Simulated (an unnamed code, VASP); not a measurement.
## BaO: VASP beside the unnamed code

One calculation is typed for both programs; each brings its own data sets and cutoff. How far apart do they land?

Calculated with the unnamed code; plane waves, with VASP 6.6.1 beside it; single point at LDA.

The database entry behind the starting cell differs from later determinations by our own check (about 0.7 % short), so it need not match the best structure at ambient conditions.

## Step 1: Starting point

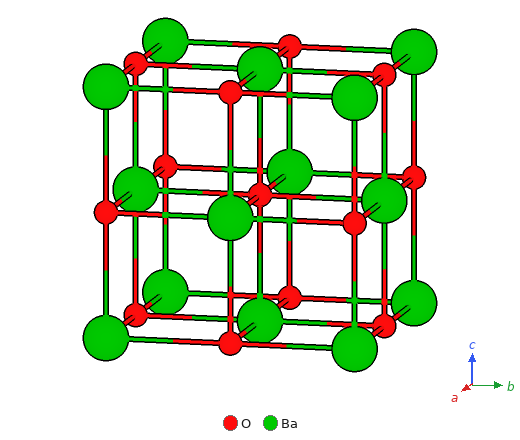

The starting structure, seen slightly off an axis (oxygen red, barium green). Some periodic images of atoms are drawn too.

As a file:

```cif
data_structure
_symmetry_space_group_name_H-M 'Fm-3m'
_symmetry_Int_Tables_number 225
_cell_length_a 5.5000
_cell_length_b 5.5000
_cell_length_c 5.5000
_cell_angle_alpha 90.000
_cell_angle_beta 90.000
_cell_angle_gamma 90.000
_cell_volume 166.38
loop_
_atom_site_label
_atom_site_type_symbol
_atom_site_symmetry_multiplicity
_atom_site_Wyckoff_symbol
_atom_site_fract_x
_atom_site_fract_y
_atom_site_fract_z
_atom_site_occupancy
O1 O 4 b 0.00000 0.00000 0.50000 1
Ba1 Ba 4 a 0.00000 0.00000 0.00000 1
```

## Step 2: VASP: single point, LDA

A single point gives forces, pressure and levels at one fixed geometry, so differences don't come from the geometry; what else differs is listed under the comparison.

Lines of VASP's logs that name or quote its potential files are left out.

Contents of INCAR:

```
SYSTEM = BaO
PREC = Accurate
ENCUT = 400
EDIFF = 1E-06
NELM = 100
ISMEAR = 0
SIGMA = 0.05
LREAL = .FALSE.
ALGO = Normal
GGA = CA
NBANDS = 40
LWAVE = .FALSE.
LCHARG = .FALSE.
KPAR = 8
ICORELEVEL = 1
```

Contents of POSCAR:

```
BaO
1.0
    0.0000000000      0.0000000000      5.5000000000
    5.5000000000      0.0000000000      0.0000000000
    0.0000000000      5.5000000000      0.0000000000
O Ba O
1 4 3
Direct
    0.5000000000      0.5000000000      0.5000000000
    0.0000000000      0.0000000000      0.0000000000
    0.0000000000      0.5000000000      0.5000000000
    0.5000000000      0.5000000000      0.0000000000
    0.5000000000      0.0000000000      0.5000000000
    0.5000000000      0.0000000000      0.0000000000
    0.0000000000      0.0000000000      0.5000000000
    0.0000000000      0.5000000000      0.0000000000
```

Contents of KPOINTS:

```
Automatic mesh
0
Gamma
4 4 4
0 0 0
```

The projector-augmented-wave data sets are O, Ba_sv and O (PBE family, release 64).

Command:

```
mpirun -np 8 vasp_std
```

Numbers of over 12 decimals in the logs are rounded to 6 here.

What it wrote:

```text
[banner, memory and clock lines left out]
running    8 mpi-ranks, on    1 nodes
 distrk:  each k-point on    1 cores,    8 groups
 distr:  one band on    1 cores,    1 groups

 POSCAR found type information on POSCAR O BaO
 POSCAR found :  3 types and       8 ions
|                                                                             |
|           W    W    AA    RRRRR   N    N  II  N    N   GGGG   !!!           |
|           W    W   A  A   R    R  NN   N  II  NN   N  G    G  !!!           |
|           W    W  A    A  R    R  N N  N  II  N N  N  G       !!!           |
|           W WW W  AAAAAA  RRRRR   N  N N  II  N  N N  G  GGG   !            |
|           WW  WW  A    A  R   R   N   NN  II  N   NN  G    G                |
|           W    W  A    A  R    R  N    N  II  N    N   GGGG   !!!           |
|                                                                             |
|     For optimal performance we recommend to set                             |
|       NCORE = 2 up to number-of-cores-per-socket                            |
|     NCORE specifies how many cores store one orbital (NPAR=cpu/NCORE).      |
|     This setting can greatly improve the performance of VASP for DFT.       |
|     The default, NCORE=1 might be grossly inefficient on modern             |
|     multi-core architectures or massively parallel machines. Do your        |
|     Unfortunately you need to use the default for GW and RPA                |
|     calculations (for HF NCORE is supported but not extensively tested      |
|     yet).                                                                   |
|                                                                             |

|                                                                             |
|               ----> ADVICE to this user running VASP <----                  |
|                                                                             |
|     You enforced a specific xc type in the INCAR file but a different       |
|     [... a line on the potential file left out ...]
|     I HOPE YOU KNOW WHAT YOU ARE DOING!                                     |
|                                                                             |

 LDA part: xc-table for (Slater(with rela. corr.)+CA(PZ))
 , standard interpolation
 POSCAR, INCAR and KPOINTS ok, starting setup
 FFT: planning ... GRIDC
 FFT: planning ... GRID_SOFT
 FFT: planning ... GRID
 WAVECAR not read
 entering main loop
       N       E                     dE             d eps       ncg     rms          rms(c)
DAV:   1     0.395435407860E+03    0.39544E+03   -0.27206E+04   800   0.121E+03
DAV:   2    -0.361455149884E+02   -0.43158E+03   -0.41138E+03  1192   0.271E+02
DAV:   3    -0.616060710242E+02   -0.25461E+02   -0.25266E+02   984   0.715E+01
DAV:   4    -0.623538917247E+02   -0.74782E+00   -0.74716E+00  1200   0.105E+01
DAV:   5    -0.623603693784E+02   -0.64777E-02   -0.64768E-02  1000   0.106E+00    0.181E+01
DAV:   6    -0.535621677351E+02    0.87982E+01   -0.62020E+01   928   0.305E+01    0.128E+01
DAV:   7    -0.529608520298E+02    0.60132E+00   -0.66768E+00   912   0.112E+01    0.484E+00
DAV:   8    -0.527589773648E+02    0.20187E+00   -0.48033E-01   960   0.354E+00    0.151E+00
DAV:   9    -0.527521536937E+02    0.68237E-02   -0.51482E-02  1160   0.908E-01    0.415E-01
DAV:  10    -0.527538471406E+02   -0.16934E-02   -0.12730E-02  1040   0.486E-01    0.203E-01
DAV:  11    -0.527527787009E+02    0.10684E-02   -0.42776E-03   960   0.251E-01    0.350E-02
DAV:  12    -0.527527992263E+02   -0.20525E-04   -0.33291E-04  1024   0.653E-02    0.853E-03
DAV:  13    -0.527528026045E+02   -0.33782E-05   -0.10647E-05  1064   0.145E-02    0.692E-03
DAV:  14    -0.527528025539E+02    0.50662E-07   -0.47388E-07   624   0.348E-03
   1 F= -.52752803E+02 E0= -.52752803E+02  d E =-.846430E-16
```

Parts of OUTCAR (step 2):

```text
ion  position               nearest neighbor table
   1  0.500  0.500  0.500-   3 2.75   4 2.75   5 2.75   4 2.75   5 2.75   3 2.75
   2  0.000  0.000  0.000-   6 2.75   7 2.75   8 2.75   7 2.75   8 2.75   6 2.75   3 3.89   5 3.89
                             3 3.89   3 3.89   4 3.89   4 3.89   3 3.89   4 3.89   5 3.89   5 3.89
   3  0.000  0.500  0.500-   1 2.75   7 2.75   8 2.75   8 2.75   7 2.75   1 2.75   2 3.89   4 3.89
                             5 3.89   2 3.89   5 3.89   2 3.89   2 3.89   4 3.89   4 3.89   5 3.89
   4  0.500  0.500  0.000-   1 2.75   6 2.75   8 2.75   1 2.75   6 2.75   8 2.75   5 3.89   3 3.89
                             5 3.89   2 3.89   5 3.89   2 3.89   5 3.89   2 3.89   3 3.89   3 3.89
   5  0.500  0.000  0.500-   1 2.75   6 2.75   7 2.75   6 2.75   1 2.75   7 2.75   2 3.89   4 3.89
                             4 3.89   2 3.89   3 3.89   4 3.89   4 3.89   2 3.89   3 3.89   3 3.89
   6  0.500  0.000  0.000-   2 2.75   4 2.75   5 2.75   5 2.75   4 2.75   2 2.75
   7  0.000  0.000  0.500-   2 2.75   3 2.75   5 2.75   2 2.75   3 2.75   5 2.75
   8  0.000  0.500  0.000-   2 2.75   3 2.75   4 2.75   3 2.75   2 2.75   4 2.75

  LATTYP: Found a simple cubic cell.
 ALAT       =     5.5000000000

 Subroutine GETGRP returns: Found 48 space group operations
 (whereof 48 operations were pure point group operations)

The static configuration has the point symmetry O_h .

 Found     10 irreducible k-points:

   k-points           NKPTS =     10   k-points in BZ     NKDIM =     10   number of bands    NBANDS=     40

   dimension x,y,z NGX =    36 NGY =   36 NGZ =   36
   dimension x,y,z NGXF=    72 NGYF=   72 NGZF=   72

   ENCUT  =  400.0 eV  29.40 Ry    5.42 a.u.   8.97  8.97  8.97*2*pi/ulx,y,z

   NELECT =      64.0000    total number of electrons

 k-points in reciprocal lattice and weights: Automatic mesh
   0.00000000  0.00000000  0.00000000       0.016
   0.25000000  0.00000000  0.00000000       0.094
   0.50000000  0.00000000  0.00000000       0.047
   0.25000000  0.25000000  0.00000000       0.188
   0.50000000  0.25000000  0.00000000       0.188
   0.50000000  0.50000000  0.00000000       0.047
   0.25000000  0.25000000  0.25000000       0.125
   0.50000000  0.25000000  0.25000000       0.188
   0.50000000  0.50000000  0.25000000       0.094
   0.50000000  0.50000000  0.50000000       0.016

 the core state eigenenergies are
   1-  1s   -502.1763
   2-  1s -37239.4720  2s  -5876.9535  2p  -5268.1610  3s  -1232.4795  3p  -1037.4129
       3d   -754.3665  4s   -233.6031  4p   -170.7088  4d    -79.4462
   3-  1s -37239.4719  2s  -5876.9535  2p  -5268.1609  3s  -1232.4795  3p  -1037.4129
       3d   -754.3665  4s   -233.6031  4p   -170.7088  4d    -79.4462
   4-  1s -37239.4719  2s  -5876.9535  2p  -5268.1609  3s  -1232.4795  3p  -1037.4129
       3d   -754.3665  4s   -233.6031  4p   -170.7088  4d    -79.4462
   5-  1s -37239.4719  2s  -5876.9535  2p  -5268.1609  3s  -1232.4795  3p  -1037.4129
       3d   -754.3665  4s   -233.6031  4p   -170.7088  4d    -79.4462
   6-  1s   -502.1762
   7-  1s   -502.1762
   8-  1s   -502.1762

 E-fermi :   1.9357

 k-point     1 :       0.0000    0.0000    0.0000
  band No.  band energies     occupation
    ...
     28       1.4554      2.00000
     29       1.4554      2.00000
     30       1.6601      2.00000
     31       1.6601      2.00000
     32       1.6601      2.00000
     33       3.3993      0.00000
     34       3.3993      0.00000
     35       3.3993      0.00000
     36       5.0761      0.00000
     37       6.2406      0.00000
    ...

 k-point     2 :       0.2500    0.0000    0.0000
  band No.  band energies     occupation
    ...
     28       1.3792      2.00000
     29       1.3857      2.00000
     30       1.3857      2.00000
     31       1.5794      2.00000
     32       1.5794      2.00000
     33       3.6677      0.00000
     34       4.2023      0.00000
     35       4.2023      0.00000
     36       5.5444      0.00000
     37       5.7759      0.00000
    ...

 k-point     3 :       0.5000    0.0000    0.0000
  band No.  band energies     occupation
    ...
     28       1.2471      2.00000
     29       1.4276      2.00000
     30       1.4276      2.00000
     31       1.4276      2.00000
     32       1.4276      2.00000
     33       4.4402      0.00000
     34       4.4402      0.00000
     35       6.1394      0.00000
     36       6.1394      0.00000
     37       6.1394      0.00000
    ...

  Total       -3.6931940     -3.6931940     -3.6931940      0.0000000      0.0000000      0.0000000
  in kB      -35.5651495    -35.5651495    -35.5651495      0.0000000      0.0000000      0.0000000
  external PRESSURE =     -35.5651495 kB  Pullay stress =       0.0000000 kB

  energy-cutoff  :      400.00
  volume of cell :      166.38
      direct lattice vectors                 reciprocal lattice vectors
     0.000000000  0.000000000  5.500000000     0.000000000  0.000000000  0.181818182
     5.500000000  0.000000000  0.000000000     0.181818182  0.000000000  0.000000000
     0.000000000  5.500000000  0.000000000     0.000000000  0.181818182  0.000000000

 POSITION                                       TOTAL-FORCE (eV/Angst)
 -----------------------------------------------------------------------------------
      2.75000      2.75000      2.75000         0.000000      0.000000      0.000000
      0.00000      0.00000      0.00000         0.000000      0.000000      0.000000
      2.75000      2.75000      0.00000         0.000000      0.000000      0.000000
      2.75000      0.00000      2.75000         0.000000      0.000000      0.000000
      0.00000      2.75000      2.75000         0.000000      0.000000      0.000000
      0.00000      0.00000      2.75000         0.000000      0.000000      0.000000
      0.00000      2.75000      0.00000         0.000000      0.000000      0.000000
      2.75000      0.00000      0.00000         0.000000      0.000000      0.000000
 -----------------------------------------------------------------------------------
    total drift:                                0.000000     -0.000000      0.000000

  FREE ENERGIE OF THE ION-ELECTRON SYSTEM (eV)
  ---------------------------------------------------
  free  energy   TOTEN  =       -52.7528025539 eV

  energy  without entropy=      -52.7528025539  energy(sigma->0) =      -52.75280255

[... 3 further parts left out ...]
```

The run ends at a pressure of -3.56 GPa.

## Step 3: unnamed code: single point, LDA

The unnamed code runs on its default PAW (the set named soft_2) files.

The same cell, functional (in two slightly different forms), mesh and smearing now go to the unnamed code, which takes its cutoff from its data sets.

Contents of input.yaml:

```yaml
crystal:
  lattice:
    - [0.0, 0.0, 5.5]
    - [5.5, 0.0, 0.0]
    - [0.0, 5.5, 0.0]
  atoms:
    - { symbol: O, position: [0.5, 0.5, 0.5] }
    - { symbol: Ba, position: [0.0, 0.0, 0.0] }
    - { symbol: Ba, position: [0.0, 0.5, 0.5] }
    - { symbol: Ba, position: [0.5, 0.5, 0.0] }
    - { symbol: Ba, position: [0.5, 0.0, 0.5] }
    - { symbol: O, position: [0.5, 0.0, 0.0] }
    - { symbol: O, position: [0.0, 0.0, 0.5] }
    - { symbol: O, position: [0.0, 0.5, 0.0] }
hamiltonian:
  xc: lda
  pseudopotentials: { kind: paw }
kpoints:
  mp_grid: { grid: [4, 4, 4] }
scf:
  occupations: { method: gaussian, width: 0.05 }
  n_extra_bands: 6
output:
  forces: true
  stress: true
  eigenvalues: true
  write_density: true
  write_potential: true
  elf: true
  volumetric_format: npy
```

Command:

```
dft run input.yaml --threads 4 --pin off --max-ram 9216MiB --backend cpu --events-out ev --progress --plain --runs-dir out
```

What it wrote:

```text
scf.n_extra_bands = 6 over 32 filled bands (N_el = 64.0): the run solves 38 bands
Engine: dft, x86_64-unknown-linux-gnu
Pseudopotentials: kind: paw
Pseudopotential: O, paw, valence charge 6, recommended cutoff 420 eV (normal), O.paw
Pseudopotential: Ba, paw, valence charge 10, recommended cutoff 420 eV (normal), Ba.paw
Functional definition: SPW92
  exchange = slater_x
  correlation = pw_c
Crystal: 8 atoms, lattice volume = 166.375 Å³
Basis set: ecut = 420 eV, 3239 PW (Γ)
Bands: 38, of which v1, the nominal top of the filled ones, is band 32 counted from 1 (31 counted from 0)
Symmetry: 192 space group operations
Space group: Fm-3m (ITA 225), of the structure as read, at distance tolerance 5.5e-5 Å
k-points: 10 of 64
Non-local potential: O, projectors of the file, l = 0: 2, l = 1: 2, l = 2: 1
Non-local potential: Ba, projectors of the file, l = 0: 3, l = 1: 2, l = 2: 2, l = 3: 2
PAW form: soft (Blöchl's): semilocal exchange-correlation on the pseudo side does not see the compensation charge
PAW frozen core: O, regenerated for the run's functional, and the local potential with it (the file was generated under x = pbe(κ = 0.804, μ = 0.219515), c = pbe(β = 0.066725))
PAW frozen core: Ba, regenerated for the run's functional, and the local potential with it (the file was generated under x = pbe(κ = 0.804, μ = 0.219515), c = pbe(β = 0.066725))
PAW one-centre angular grid: O, 110 points (default); XC on 64 Gauss nodes
PAW one-centre angular grid: Ba, 194 points (default); XC on 64 Gauss nodes
Initial density: superposition of atomic densities (neutral atoms: chi_scale 0, normalization atom), corrected by the library's trained network
Initial wavefunctions: pseudopotential atomic-orbital guess
Functional: x = slater, c = lda
SCF iter   1: F=—  HF=-25350.431947 eV  |F-HF|=—  |Δ(HF+E_count)|=         —  Δρ=1.51e-2  dr2=4.18e-1  ethr=1.77e-3  ⟨swp⟩=12.1  Hψ=2092  notcnv=0
preconditioner: auto → Resta (q_TF=auto, 2.327 Å⁻¹)  ε∞=4.6  [insulator: Δε(μ)=1.573 eV  Ē_g=11.359 eV  σ=0.050 eV  W_gap=1.00  n_scr=32 (ndim 8)  ℏωp=21.5 eV  f_vac=0.000  D(μ)=0.00/eV (n_scr^D=0)  ε∞_Penn≈4.6]
SCF iter   2: F=—  HF=-25350.365114 eV  |F-HF|=—  |Δ(HF+E_count)|=   6.68e-2  Δρ=8.62e-3  dr2=7.76e-2  ethr=6.53e-4  ⟨swp⟩=2.4  Hψ=710  notcnv=0  defer=16
SCF iter   3: F=—  HF=-25350.347960 eV  |F-HF|=—  |Δ(HF+E_count)|=   1.72e-2  Δρ=1.89e-3  dr2=3.58e-3  ethr=1.21e-4  ⟨swp⟩=2.1  Hψ=616  notcnv=0  defer=17
SCF iter   4: F=—  HF=-25350.347006 eV  |F-HF|=—  |Δ(HF+E_count)|=   9.54e-4  Δρ=2.24e-4  dr2=9.81e-5  ethr=5.60e-6  ⟨swp⟩=2.1  Hψ=589  notcnv=0  defer=17
SCF iter   5: F=—  HF=-25350.347006 eV  |F-HF|=—  |Δ(HF+E_count)|=   6.86e-7  Δρ=4.45e-5  dr2=2.37e-6  ethr=1.53e-7  ⟨swp⟩=2.7  Hψ=585  notcnv=0  defer=17
SCF iter   6: F=-25350.347007 eV  HF=-25350.347007 eV  |F-HF|=3.29e-8  |Δ(HF+E_count)|=   8.75e-7  Δρ=5.56e-6  dr2=4.29e-8  ethr=1.56e-10  ⟨swp⟩=13.2  Hψ=3179  notcnv=0
SCF 1 converged in 6 iterations: F = -25350.347007 eV  dr2 = 4.29e-8
  greatest PAW one-centre occupation: 0.956 electrons in one spin orbital (limit 2), on the Ba atom at site 4 (counted from 0), in its partial waves of l = 0
SCF converged after 6 iterations
Free energy (F): -25350.347007 eV
Harris-Foulkes:  -25350.347007 eV  (|F-HF|=3.29e-8)
Internal energy: -25350.347007 eV  (E = F + TS)
E sigma→0 (E₀):  -25350.347007 eV
Fermi energy:    9.401350 eV
--- Per-component energies (eV) ---
  E_band       = -61.847006
  E_kinetic    = 1375.534272
  E_local      = -2218.874854  (includes V_loc(G=0)·N_el)
  E_nonlocal   = 440.182222
  E_hartree    = 783.050608
  E_xc         = -964.716496
  E_vxc        = -925.570052  (∫ρ·V_xc dr)
  E_paw        = -20817.310339  (= ΣΔE_a)
  E_vpaw       = -299.235034  (= ΣTr[D̂ρ^β])
  E_aug_tail   = 0.009793  (compensation charges beyond the density's cutoff)
  E_ewald      = -3949.739961
  E_core_change = 1.517748  (= ΣΔE_core)
  E_smearing   = -0.000000  (= −TS)
  E_closure    = 0.000000  (closes the sum)
  Σ components = -25350.347007   (vs F -25350.347007, Δ=0.00e0)
--- Forces (eV/Å), atoms counted from 1 ---
  atom   1  O      0.00000000    -0.00000000     0.00000000
  atom   2  Ba     0.00000000    -0.00000000     0.00000000
  atom   3  Ba     0.00000000    -0.00000000    -0.00000000
  atom   4  Ba     0.00000000    -0.00000000    -0.00000000
  atom   5  Ba     0.00000000    -0.00000000     0.00000000
  atom   6  O      0.00000000    -0.00000000    -0.00000000
  atom   7  O      0.00000000    -0.00000000    -0.00000000
  atom   8  O      0.00000000    -0.00000000     0.00000000
  max |Σ_I F_I| component: 1.45e-28 eV/Å
--- Stress (GPa, compression-positive) ---
       -2.855943      -0.000000       0.000000
       -0.000000      -2.855943      -0.000000
        0.000000       0.000000      -2.855943
  P = ⅓ Tr σ = -2.8559 GPa (-28.559 kbar)
--- Band table (eV; the first three rows and the last of 10) ---
  k-point 0: bands = [... 28 lower, 8.2243, 8.4887, 8.4887, 8.4887, 10.3140, 10.3140, 10.3140, 11.9330, ... 2 higher]
  k-point 1: bands = [... 28 lower, 8.1837, 8.1837, 8.4072, 8.4072, 10.5659, 11.0651, 11.0651, 12.3832, ... 2 higher]
  k-point 2: bands = [... 28 lower, 8.2486, 8.2486, 8.2486, 8.2486, 11.2972, 11.2972, 12.8993, 12.8993, ... 2 higher]
  k-point 9: bands = [... 28 lower, 6.8856, 6.8856, 6.8856, 6.8856, 13.3732, 13.3732, 13.3732, 13.3732, ... 2 higher]
```

Run time: 1.2 s. Hardware: 4 threads of Intel Xeon Platinum 8488C (Sapphire Rapids), shared host; peak memory 0.55 GiB.

The run ends at a pressure of -2.86 GPa.

## Step 4: Side by side

Known differences besides the PAW data sets themselves: the two LDA forms differ slightly; the cutoff is 420 eV in the unnamed code and 400 eV in VASP; the unnamed code makes its cores anew for this functional, VASP keeps those of its PBE data sets. Total energies have different zeros and are not compared.

The two programs side by side:

```csv
quantity,unnamed code,VASP,difference
pressure (GPa),-2.86,-3.56,+0.70
gap on the k mesh (eV),1.825,1.739,+0.086
```

The unnamed code's pressure holds a Pulay correction of 0.40 GPa; VASP's holds none.

## Step 5: What moves the difference

The difference is large enough to ask for its cause, so further runs change the set-up of one program at a time, as the table lists.

```csv
run,difference in gap on the k mesh (eV)
as above,0.086
"cores kept as stored, as VASP does, whose cores stay as stored",0.080
The unnamed code's larger PAW set (cutoff 900 eV),0.090
norm-conserving potentials (cutoff 1143 eV),0.100
```

Wall times of the further runs, in the table's order: the unnamed code 1 s, the unnamed code 3.4 s and the unnamed code 5.2 s, on 4 threads of Intel Xeon Platinum 8488C (Sapphire Rapids), shared host.

## Step 6: Outcome

```
difference in gap on the k mesh (single point, LDA) : 0.086 eV
difference in pressure (single point, LDA)          : 0.70 GPa
```

The difference in gap on the k mesh is 0.086 eV (single point, LDA), beyond the 0.08 eV picked in this series as the mark of a large difference. For single point, LDA: no further run halves the difference in gap on the k mesh; only the unnamed code's side was varied, and the unnamed code's runs with other potentials lie closer to each other than to VASP, which for this quantity points to VASP's side; this was not tested here. How closely two codes agree says nothing of how well the functional describes the real material.

[Lines on the potential files, build, host, timing and source positions are cut from VASP's logs without a mark.]

[Logs are printed without paths, hosts, clocks, repeated set-up lines and the standing remarks that a program may print on its own settings, such as how far it seeks lower states.]

[Hosts, paths, dates, database ids (printed as entryN), source tags and the programs' standing remarks are cut or masked in the printed files.]
